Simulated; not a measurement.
# Geometry relaxation of Th₂CN

- system: Th₂CN (4 atoms in the cell)
- method: DFT BLYP + D3(BJ), scalar-relativistic, plane waves, PAW, no spin polarisation

The structure derives from a Materials Project entry. It belongs to a series of runs on one base structure; here: volume × 0.98. Figures and captions count atoms from 1; the log counts them from 0 in places.

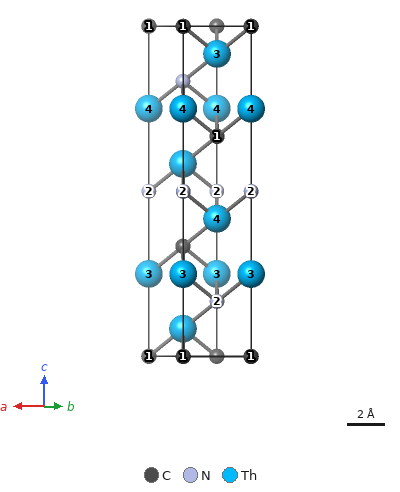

The input geometry (ball-and-stick view of the cell 3 times as large as that of the calculation, set on its symmetry axes, seen at an oblique angle; atoms are numbered from 1 in the order of the input).

### Key numbers

| quantity | value |
| --- | --- |
| outcome | converged |
| space group (tolerance 0.01 Å) | R-3m (166) |
| electrons treated | 33 |
| free energy | −27175.4171 eV |
| dispersion energy | −3.6148 eV |
| Fermi energy | 16.333 eV |
| gap on the k-point mesh | none (metallic) |
| pressure | 3.63 GPa |
| final volume | 71.37 Å³ |
| largest force (length of the vector) at the end | under 0.001 eV/Å |
| final cell | a = 6.371 Å, b = 6.371 Å, c = 6.371 Å, α = 33.82°, β = 33.82°, γ = 33.82° |
| hardware | 4 threads of Arm Neoverse N1, 54 GiB of memory available, shared host |
| wall time | 17 s (CPU time 64 s) |
| peak memory | 0.58 GiB |

### Remarks

Spin–orbit coupling is left out, which matters for Th. The cell holds an odd number of electrons but the run has no spin polarisation, so it comes out as a metal.

### Input
```yaml
crystal:
  lattice:
    - [1.8522532521, 1.0693989136, 6.0052337873]
    - [-1.8522532521, 1.0693989136, 6.0052337873]
    - [0.0, -2.1387978276, 6.0052337872]
  atoms:
    - { symbol: C, position: [0.0, 0.0, 0.0] }
    - { symbol: "N", position: [0.5, 0.5, 0.5] }
    - { symbol: Th, position: [0.2496475307, 0.2496475307, 0.2496475307] }
    - { symbol: Th, position: [0.7503524693, 0.7503524693, 0.7503524693] }
basis:
  ecutwfc: 420
  ecutrho_ratio: 4
kpoints:
  mp_grid: { grid: [8, 8, 8] }
hamiltonian:
  xc: blyp
  dispersion: d3bj
scf:
  occupations: { method: gaussian, width: 0.05 }
output:
  forces: true
  stress: true
  eigenvalues: true
relax:
  f_tol: 0.01
  max_steps: 40
  cell: { stress_tol: 0.1, fix: [volume] }
```

Launched with:
```bash
dft run input.yaml --threads 4 --pin off --max-ram 6144MiB --backend cpu --events-out ev --progress --plain --runs-dir out
```

### The program's output
```
basis.fft_grid_basis auto: the FFT boxes are laid along the combinations [[1, 0, -1], [0, 1, -1], [0, 0, 1]] of the cell's own vectors, 3.705, 3.705 and 6.375 Å long. The dense box has 25×25×45 points. Along the cell's own vectors, as sized, it would have 45×45×45, 3.24 times as many. Of the 12 symmetry operations that the crystal satisfies within crystal.symmetry.tolerance (time reversal apart; of a slab, those that keep its plane) the dense box along the cell's own vectors carries 12, and the one as laid loses 8 of those. basis.fft_grid_basis: typed keeps the cell's own vectors: state it where this run's energies or levels are differenced outside the engine with another run's, or held beside a run that keeps those vectors.
Engine: dft, aarch64-unknown-linux-gnu
Pseudopotentials: kind: paw
Pseudopotential: C, paw, valence charge 4, recommended cutoff 420 eV (normal), C.paw
Pseudopotential: N, paw, valence charge 5, recommended cutoff 420 eV (normal), N.paw
Pseudopotential: Th, paw, valence charge 12, recommended cutoff 420 eV (normal), Th.paw
Functional definition: BLYP
  parameter beta = 0.0042
  parameter a = 0.04918
  parameter b = 0.132
  parameter c = 0.2533
  parameter d = 0.349
  exchange = b88_x(beta = beta)
  correlation = lyp_c(a = a, b = b, c = c, d = d)
Crystal: 4 atoms, lattice volume = 71.371 Å³
Basis set: ecut = 420 eV, 1419 PW (Γ), FFT grids on a1−a3, a2−a3, a3, exchange–correlation on 50×50×90 points (8 copies of the dense FFT grid, shifted against one another)
Bands: 21, of which v1, the nominal top of the filled ones, is band 17 counted from 1 (16 counted from 0)
Symmetry: 12 space group operations
Space group: R-3m (ITA 166), of the structure as read, at distance tolerance 4.1e-5 Å
k-points: 65 of 512
Non-local potential: C, projectors of the file, l = 0: 2, l = 1: 2, l = 2: 1
Non-local potential: N, projectors of the file, l = 0: 2, l = 1: 2, l = 2: 1
Non-local potential: Th, projectors of the file, l = 0: 3, l = 1: 2, l = 2: 2, l = 3: 3
PAW form: soft (Blöchl's): semilocal exchange-correlation on the pseudo side does not see the compensation charge
PAW frozen core: C, regenerated for the run's functional, and the local potential with it (the file was generated under x = pbe(κ = 0.804, μ = 0.2195149727645171), c = pbe(β = 0.06672455060314922))
PAW frozen core: N, regenerated for the run's functional, and the local potential with it (the file was generated under x = pbe(κ = 0.804, μ = 0.2195149727645171), c = pbe(β = 0.06672455060314922))
PAW frozen core: Th, regenerated for the run's functional, and the local potential with it (the file was generated under x = pbe(κ = 0.804, μ = 0.2195149727645171), c = pbe(β = 0.06672455060314922))
PAW one-centre angular grid: C, 110 points (default); XC on 64 Gauss nodes
PAW one-centre angular grid: N, 110 points (default); XC on 64 Gauss nodes
PAW one-centre angular grid: Th, 590 points (default); XC on 64 Gauss nodes
Initial density: superposition of atomic densities (neutral atoms: chi_scale 0, normalization atom), corrected by the library's trained network
Initial wavefunctions: pseudopotential atomic-orbital guess
Functional: x = b88, c = lyp
SCF iter   1: F=—  HF=-27175.554359 eV  |F-HF|=—  |Δ(HF+E_count)|=         —  Δρ=2.59e-2  dr2=6.38e-1  ethr=1.77e-3  ⟨swp⟩=4.6  Hψ=6058  notcnv=0
preconditioner: auto → none  [insulator: Δε(μ)=0.064 eV  Ē_g=11.420 eV  σ=0.050 eV  W_gap=0.55  n_scr=16 (ndim 8)  ℏωp=23.7 eV  f_vac=0.000  D(μ)=2.22/eV (n_scr^D=16)  ε∞_Penn≈5.3]
SCF iter   2: F=—  HF=-27175.571472 eV  |F-HF|=—  |Δ(HF+E_count)|=   1.71e-2  Δρ=2.68e-2  dr2=8.09e-1  ethr=1.77e-3  ⟨swp⟩=2.4  Hψ=2753  notcnv=0  defer=21
SCF iter   3: F=—  HF=-27175.417205 eV  |F-HF|=—  |Δ(HF+E_count)|=   1.54e-1  Δρ=2.12e-3  dr2=4.60e-3  ethr=1.77e-3  ⟨swp⟩=2.0  Hψ=2176  notcnv=0  defer=21
SCF iter   4: F=—  HF=-27175.417921 eV  |F-HF|=—  |Δ(HF+E_count)|=   7.16e-4  Δρ=2.04e-3  dr2=6.71e-3  ethr=1.39e-5  ⟨swp⟩=2.6  Hψ=3158  notcnv=0  defer=21
SCF iter   5: F=—  HF=-27175.416941 eV  |F-HF|=—  |Δ(HF+E_count)|=   9.80e-4  Δρ=6.03e-4  dr2=1.69e-4  ethr=1.39e-5  ⟨swp⟩=2.0  Hψ=1896  notcnv=0  defer=21
SCF iter   6: F=—  HF=-27175.417043 eV  |F-HF|=—  |Δ(HF+E_count)|=   1.02e-4  Δρ=1.68e-4  dr2=2.74e-5  ethr=5.12e-7  ⟨swp⟩=2.1  Hψ=1954  notcnv=0  defer=21
SCF iter   7: F=—  HF=-27175.417046 eV  |F-HF|=—  |Δ(HF+E_count)|=   2.92e-6  Δρ=5.82e-5  dr2=3.86e-6  ethr=8.29e-8  ⟨swp⟩=2.1  Hψ=2133  notcnv=0  defer=21
SCF iter   8: F=-27175.417046 eV  HF=-27175.417046 eV  |F-HF|=5.69e-8  |Δ(HF+E_count)|=   3.59e-8  Δρ=1.38e-5  dr2=8.14e-8  ethr=3.03e-10  ⟨swp⟩=6.6  Hψ=6951  notcnv=0
SCF 1 converged in 8 iterations: F = -27175.417046 eV  dr2 = 8.14e-8
  greatest PAW one-centre occupation: 0.980 electrons in one spin orbital (limit 2), on the Th atom at site 3 (counted from 0), in its partial waves of l = 0
relax step   1: F+E_penalty+E_count = -27175.41704621 eV  Δ(F+E_penalty+E_count) = +0.000e0 eV  max|allowed force component| = 4.897e-2 eV/Å  Δτ_max = 0.0000 Å  P = +3.653 GPa  Ω = 71.371 Å³  fix = [volume]  reactions: volume +3.653 GPa  (8 SCF iters, dr2 threshold 1.00e-7 eV, accepted)
Initial density: handed on by an earlier stage of this run
Initial wavefunctions: those handed on with the density
iter 1 solved again at ethr=5.63e-5 eV; its pass at ethr=3.10e-3 eV (dr2=1.86e-2 eV) is discarded
SCF iter   1: F=—  HF=-27175.414668 eV  |F-HF|=—  |Δ(HF+E_count)|=         —  Δρ=3.11e-3  dr2=1.80e-2  ethr=5.63e-5  ⟨swp⟩=1.1  Hψ=8889  notcnv=0
preconditioner: auto → Kerker (q_TF=auto, 2.399 Å⁻¹)  [metal: Δε(μ)=0.021 eV  Ē_g=11.296 eV  σ=0.050 eV  W_gap=0.23  n_scr=16 (ndim 8)  ℏωp=23.7 eV  f_vac=0.000  D(μ)=2.58/eV (n_scr^D=22)]
SCF iter   2: F=—  HF=-27175.412307 eV  |F-HF|=—  |Δ(HF+E_count)|=   2.36e-3  Δρ=1.06e-3  dr2=2.88e-3  ethr=5.45e-5  ⟨swp⟩=2.0  Hψ=1702  notcnv=0
SCF iter   3: F=—  HF=-27175.411837 eV  |F-HF|=—  |Δ(HF+E_count)|=   4.70e-4  Δρ=5.16e-4  dr2=1.00e-3  ethr=8.73e-6  ⟨swp⟩=1.0  Hψ=1368  notcnv=0
SCF iter   4: F=—  HF=-27175.411633 eV  |F-HF|=—  |Δ(HF+E_count)|=   2.05e-4  Δρ=2.74e-4  dr2=6.28e-5  ethr=3.04e-6  ⟨swp⟩=2.2  Hψ=1964  notcnv=0
SCF iter   5: F=—  HF=-27175.411619 eV  |F-HF|=—  |Δ(HF+E_count)|=   1.41e-5  Δρ=1.14e-4  dr2=7.44e-6  ethr=1.90e-7  ⟨swp⟩=2.0  Hψ=1906  notcnv=0
SCF iter   6: F=—  HF=-27175.411619 eV  |F-HF|=—  |Δ(HF+E_count)|=   2.68e-8  Δρ=2.08e-5  dr2=4.80e-7  ethr=2.25e-8  ⟨swp⟩=2.6  Hψ=2120  notcnv=0
SCF iter   7: F=-27175.411619 eV  HF=-27175.411619 eV  |F-HF|=1.03e-8  |Δ(HF+E_count)|=   3.20e-8  Δρ=5.23e-6  dr2=2.53e-8  ethr=4.54e-10  ⟨swp⟩=8.1  Hψ=7756  notcnv=0
SCF 2 converged in 7 iterations: F = -27175.411619 eV  dr2 = 2.53e-8
relax step   2: F+E_penalty+E_count = -27175.41161883 eV  Δ(F+E_penalty+E_count) = +5.427e-3 eV  max|allowed force component| = 3.772e-1 eV/Å  Δτ_max = 0.0166 Å  P = +3.494 GPa  Ω = 71.371 Å³  fix = [volume]  (7 SCF iters, dr2 threshold 1.50e-7 eV, rejected (line search))
iter 1 solved again at ethr=4.18e-5 eV; its pass at ethr=3.10e-3 eV (dr2=1.38e-2 eV) is discarded
SCF iter   1: F=—  HF=-27175.419409 eV  |F-HF|=—  |Δ(HF+E_count)|=         —  Δρ=2.70e-3  dr2=1.33e-2  ethr=4.18e-5  ⟨swp⟩=1.1  Hψ=8837  notcnv=0
preconditioner: auto → Kerker (q_TF=auto, 2.399 Å⁻¹)  [metal: Δε(μ)=0.015 eV  Ē_g=11.297 eV  σ=0.050 eV  W_gap=0.17  n_scr=16 (ndim 8)  ℏωp=23.7 eV  f_vac=0.000  D(μ)=2.62/eV (n_scr^D=22)]
SCF iter   2: F=—  HF=-27175.417659 eV  |F-HF|=—  |Δ(HF+E_count)|=   1.75e-3  Δρ=9.29e-4  dr2=2.17e-3  ethr=4.02e-5  ⟨swp⟩=2.0  Hψ=1722  notcnv=0
SCF iter   3: F=—  HF=-27175.417306 eV  |F-HF|=—  |Δ(HF+E_count)|=   3.53e-4  Δρ=4.51e-4  dr2=7.56e-4  ethr=6.57e-6  ⟨swp⟩=1.0  Hψ=1368  notcnv=0
SCF iter   4: F=—  HF=-27175.417154 eV  |F-HF|=—  |Δ(HF+E_count)|=   1.52e-4  Δρ=2.31e-4  dr2=4.81e-5  ethr=2.29e-6  ⟨swp⟩=2.2  Hψ=1918  notcnv=0
SCF iter   5: F=—  HF=-27175.417137 eV  |F-HF|=—  |Δ(HF+E_count)|=   1.68e-5  Δρ=9.89e-5  dr2=5.52e-6  ethr=1.46e-7  ⟨swp⟩=2.0  Hψ=1911  notcnv=0
SCF iter   6: F=—  HF=-27175.417140 eV  |F-HF|=—  |Δ(HF+E_count)|=   2.96e-6  Δρ=1.74e-5  dr2=3.20e-7  ethr=1.67e-8  ⟨swp⟩=2.5  Hψ=2066  notcnv=0
SCF iter   7: F=—  HF=-27175.417140 eV  |F-HF|=—  |Δ(HF+E_count)|=   3.45e-7  Δρ=4.86e-6  dr2=2.31e-8  ethr=9.69e-10  ⟨swp⟩=2.0  Hψ=1917  notcnv=0
SCF iter   8: F=—  HF=-27175.417140 eV  |F-HF|=—  |Δ(HF+E_count)|=   1.55e-9  Δρ=7.26e-7  dr2=3.74e-10  ethr=7.01e-11  ⟨swp⟩=2.0  Hψ=1909  notcnv=0
SCF iter   9: F=-27175.417140 eV  HF=-27175.417140 eV  |F-HF|=1.09e-11  |Δ(HF+E_count)|=  3.49e-10  Δρ=1.41e-7  dr2=1.44e-11  ethr=1.00e-12  ⟨swp⟩=6.7  Hψ=6554  notcnv=0
SCF 3 converged in 9 iterations: F = -27175.417140 eV  dr2 = 1.44e-11
relax step   3: F+E_penalty+E_count = -27175.41713970 eV  Δ(F+E_penalty+E_count) = -9.348e-5 eV  max|allowed force component| = 2.828e-4 eV/Å  Δτ_max = 0.0021 Å  P = +3.628 GPa  Ω = 71.371 Å³  energy of the carried Pulay correction = +2.866e-15 eV  fix = [volume]  reactions: volume +3.628 GPa  (9 SCF iters, accepted)
Initial wavefunctions: pseudopotential atomic-orbital guess (no wavefunctions were taken with the density)
iter 1 solved again at ethr=1.77e-8 eV; its pass at ethr=3.10e-3 eV (dr2=5.83e-6 eV) is discarded
SCF iter   1: F=—  HF=-27175.417153 eV  |F-HF|=—  |Δ(HF+E_count)|=         —  Δρ=4.38e-6  dr2=1.28e-9  ethr=1.77e-8  ⟨swp⟩=4.8  Hψ=11347  notcnv=0
preconditioner: auto → Kerker (q_TF=auto, 2.399 Å⁻¹)  [metal: Δε(μ)=0.017 eV  Ē_g=11.296 eV  σ=0.050 eV  W_gap=0.19  n_scr=16 (ndim 8)  ℏωp=23.7 eV  f_vac=0.000  D(μ)=2.60/eV (n_scr^D=22)]
SCF iter   2: F=—  HF=-27175.417147 eV  |F-HF|=—  |Δ(HF+E_count)|=   5.37e-6  Δρ=2.37e-6  dr2=4.12e-10  ethr=3.88e-12  ⟨swp⟩=3.1  Hψ=3191  notcnv=0
SCF iter   3: F=—  HF=-27175.417147 eV  |F-HF|=—  |Δ(HF+E_count)|=   4.02e-9  Δρ=5.80e-7  dr2=2.20e-10  ethr=1.00e-12  ⟨swp⟩=7.7  Hψ=6076  notcnv=0
SCF iter   4: F=-27175.417147 eV  HF=-27175.417147 eV  |F-HF|=7.28e-12  |Δ(HF+E_count)|=  1.46e-11  Δρ=1.03e-7  dr2=5.32e-12  ethr=1.00e-12  ⟨swp⟩=4.0  Hψ=4192  notcnv=0
SCF 4 converged in 4 iterations: F = -27175.417147 eV  dr2 = 5.32e-12
relax step   4: F+E_penalty+E_count = -27175.41714744 eV  Δ(F+E_penalty+E_count) = -7.739e-6 eV  max|allowed force component| = 2.838e-4 eV/Å  Δτ_max = 0.0000 Å  P = +3.628 GPa  Ω = 71.371 Å³  fix = [volume]  reactions: volume +3.628 GPa  stress off target by 4.90e-2 GPa on what of the cell is left free  SCF on the basis re-selected at this cell (its energy is not comparable with the rows above)  (4 SCF iters)
```

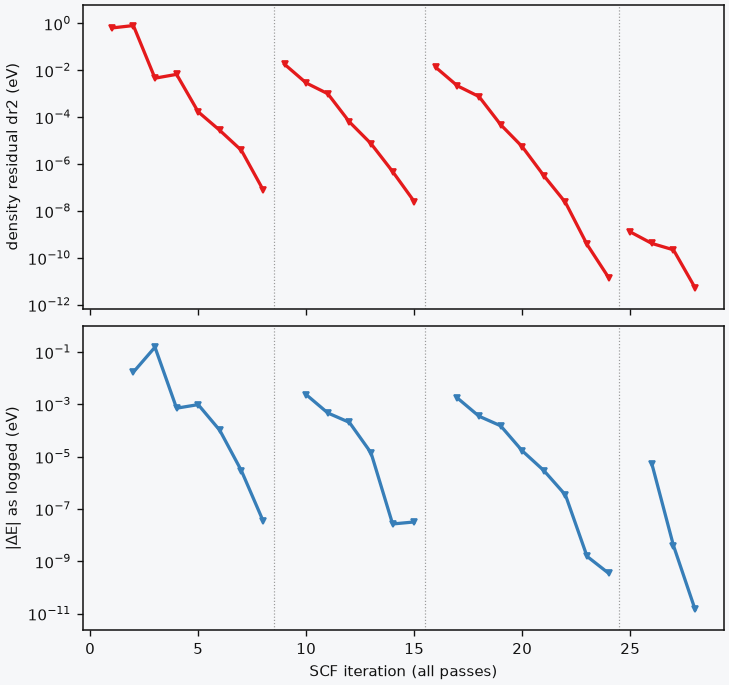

Convergence of the self-consistent field: density residual dr2 and size of the energy change against the SCF iteration. The dotted lines part the SCF passes of the relaxation: geometry steps, rejected trials and re-solves on a re-selected basis. The passes take 8, 7, 9 and 4 iterations.

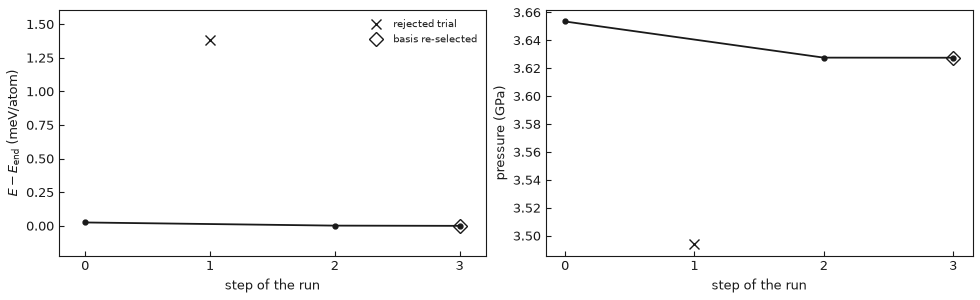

Progress of the relaxation, step by step (the first geometry is step 0 here and step 1 in the log). No atom moves by more than 0.005 Å relative to the cell. The space group stays R-3m (No. 166). Over 2 geometry steps the energy falls by next to nothing (0.0 meV per atom). Largest force component: 0.049 eV/Å at the start, 0.00028 eV/Å at the end. The pressure goes from 3.65 to 3.63 GPa. The line search rejected the trial step at point 1 (counted from 0) and went back. A last SCF at the same geometry on a re-selected plane-wave basis shifts the energy by next to nothing (0.0 meV per atom).

```
basis re-selected at this cell: Δ(F+E_penalty+E_count) = -7.739e-6 eV, ΔP = -0.000 GPa vs the last step (what re-selecting the basis moved, of the pressure what is left beyond the Pulay correction that the steps carried, after the strain that the cell walked since its last selection, with what the two solves' SCF thresholds leave and, on support functions, any second-order correction that the steps lacked; it is no measure of the basis error at this ecutwfc). This SCF's stress stands 4.90e-2 GPa from its target on what of the cell is left free (relax.cell.stress_tol is 1.00e-1 GPa) and its largest allowed force component is 2.84e-4 eV/Å (relax.f_tol is 1.00e-2 eV/Å): within both
SCF converged after 4 iterations
Free energy (F): -27175.417147 eV
Harris-Foulkes:  -27175.417147 eV  (|F-HF|=7.28e-12)
Internal energy: -27175.413896 eV  (E = F + TS)
E sigma→0 (E₀):  -27175.415522 eV
Entropy (-TS):   -0.003251 eV (-0.813 meV/atom)
Fermi energy:    16.333036 eV
--- Per-component energies (eV) ---
  E_band       = 106.208695
  E_kinetic    = 675.664391
  E_local      = -764.228684  (includes V_loc(G=0)·N_el)
  E_nonlocal   = 393.083894
  E_hartree    = 201.547969
  E_xc         = -879.192804
  E_vxc        = -482.656225  (∫ρ·V_xc dr)
  E_paw        = -24399.105306  (= ΣΔE_a)
  E_vpaw       = -118.750754  (= ΣTr[D̂ρ^β])
  E_aug_tail   = 0.000098  (compensation charges beyond the density's cutoff)
  E_ewald      = -2399.791751
  E_disp       = -3.614839  (pairwise vdW)
  E_core_change = 0.223136  (= ΣΔE_core)
  E_smearing   = -0.003251  (= −TS)
  E_closure    = 0.000000  (closes the sum)
  Σ components = -27175.417147   (vs F -27175.417147, Δ=0.00e0)
--- Forces (eV/Å), atoms counted from 1 ---
  atom   1  C      0.00000000    -0.00000000     0.00000000
  atom   2  N      0.00000000     0.00000000     0.00000000
  atom   3  Th    -0.00000000     0.00000000    -0.00028380
  atom   4  Th     0.00000000    -0.00000000     0.00028380
  max |Σ_I F_I| component: 4.78e-31 eV/Å
--- Stress (GPa, compression-positive) ---
        3.603017       0.000000      -0.000000
        0.000000       3.603017      -0.000000
       -0.000000      -0.000000       3.676525
  P = ⅓ Tr σ = 3.6275 GPa (36.275 kbar)
--- Band table (eV; the first three rows and the last of 65) ---
  k-point 0: bands = ["-22.7096", "-22.5382", "-2.3362", "-0.0625", "-0.0625", "0.1242", "0.1242", "0.1502", "3.3712", "8.1218", "11.4519", "12.7648", "12.7648", "14.6981", "14.9374", "14.9374", "17.6348", "17.7195", "17.7195", "17.8546", "18.3102"]
  k-point 1: bands = ["-22.6878", "-22.5293", "-2.2089", "-0.3293", "-0.2864", "-0.1131", "0.0616", "0.1071", "3.6588", "7.9839", "11.8665", "12.8989", "13.1255", "14.3279", "14.6446", "14.8897", "16.8442", "18.0087", "18.0528", "18.1828", "18.4542"]
  k-point 2: bands = ["-22.6322", "-22.5106", "-1.8785", "-1.0336", "-0.8789", "-0.2283", "-0.0892", "-0.0306", "3.9187", "7.9541", "12.5825", "12.7566", "13.1695", "14.3683", "14.8522", "14.9861", "16.3543", "17.7273", "18.1798", "18.4837", "18.5080"]
  k-point 64: bands = ["-22.6319", "-22.6179", "-1.5564", "-1.0953", "0.0249", "0.0249", "0.0339", "0.0339", "4.0004", "7.9274", "12.5627", "13.0057", "13.0057", "13.2260", "14.4732", "14.4732", "16.8952", "17.1139", "18.1738", "18.1738", "18.3658"]
--- Relaxed structure (3 steps of the walk, 2 accepted, 1 SCFs on fresh bases) ---
  F+E_penalty+E_count = -27175.41714744 eV   max|allowed force component| = 2.838e-4 eV/Å   (the final SCF, on the basis selected at the relaxed cell)
  cell:  # Å, volume = 71.3709 Å³
    - [1.8529231237465797, 1.069785664122627, 6.000892529414035]
    - [-1.8529231237465797, 1.069785664122627, 6.000892529414035]
    - [-9.166861595539297e-34, -2.1395713287256832, 6.000892529328388]
  atoms:
    - { symbol: C, position: [6.018095830926989e-21, 6.0180958309269916e-21, 6.018095829574194e-21] }
    - { symbol: N, position: [0.5, 0.5, 0.49999999999999994] }
    - { symbol: Th, position: [0.24953035346259816, 0.24953035346259816, 0.2495303534625982] }
    - { symbol: Th, position: [0.7504696465374017, 0.7504696465374017, 0.7504696465374018] }
```

### Trajectory as extended XYZ (Å, eV, eV/Å), 4 frames, from step=1 to step=4
```
4
Lattice="1.8523 1.0694 6.0052 -1.8523 1.0694 6.0052 0.0000 -2.1388 6.0052" Properties=species:S:1:pos:R:3:forces:R:3 step=1 energy=-27175.41705 pressure_GPa=3.65
C     0.0000    0.0000    0.0000    0.0000   0.0000   0.0000
N     0.0000    0.0000    9.0079    0.0000   0.0000   0.0000
Th    0.0000    0.0000    4.4976    0.0000   0.0000  -0.0490
Th    0.0000    0.0000   13.5181    0.0000   0.0000   0.0490
4
Lattice="1.8524 1.0695 6.0043 -1.8524 1.0695 6.0043 0.0000 -2.1390 6.0043" Properties=species:S:1:pos:R:3:forces:R:3 step=2 energy=-27175.41162 pressure_GPa=3.49 accepted=F
C     0.0000    0.0000    0.0000    0.0000   0.0000   0.0000
N     0.0000    0.0000    9.0064    0.0000   0.0000   0.0000
Th    0.0000    0.0000    4.4802    0.0000   0.0000   0.3772
Th    0.0000    0.0000   13.5326    0.0000   0.0000  -0.3772
4
Lattice="1.8529 1.0698 6.0009 -1.8529 1.0698 6.0009 0.0000 -2.1396 6.0009" Properties=species:S:1:pos:R:3:forces:R:3 step=3 energy=-27175.41714 pressure_GPa=3.63
C     0.0000    0.0000    0.0000    0.0000   0.0000   0.0000
N     0.0000    0.0000    9.0013    0.0000   0.0000   0.0000
Th    0.0000    0.0000    4.4922    0.0000   0.0000  -0.0003
Th    0.0000    0.0000   13.5105    0.0000   0.0000   0.0003
4
Lattice="1.8529 1.0698 6.0009 -1.8529 1.0698 6.0009 0.0000 -2.1396 6.0009" Properties=species:S:1:pos:R:3:forces:R:3 step=4 energy=-27175.41715 pressure_GPa=3.63
C     0.0000    0.0000    0.0000    0.0000   0.0000   0.0000
N     0.0000    0.0000    9.0013    0.0000   0.0000   0.0000
Th    0.0000    0.0000    4.4922    0.0000   0.0000  -0.0003
Th    0.0000    0.0000   13.5105    0.0000   0.0000   0.0003
```

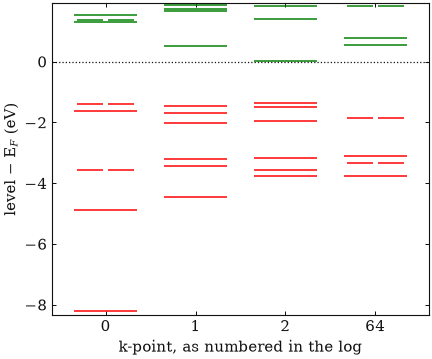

Kohn–Sham levels near the Fermi level (dotted) at the few k-points that the log prints; levels within 0.02 eV of each other stand side by side. The system is metallic on the full mesh.
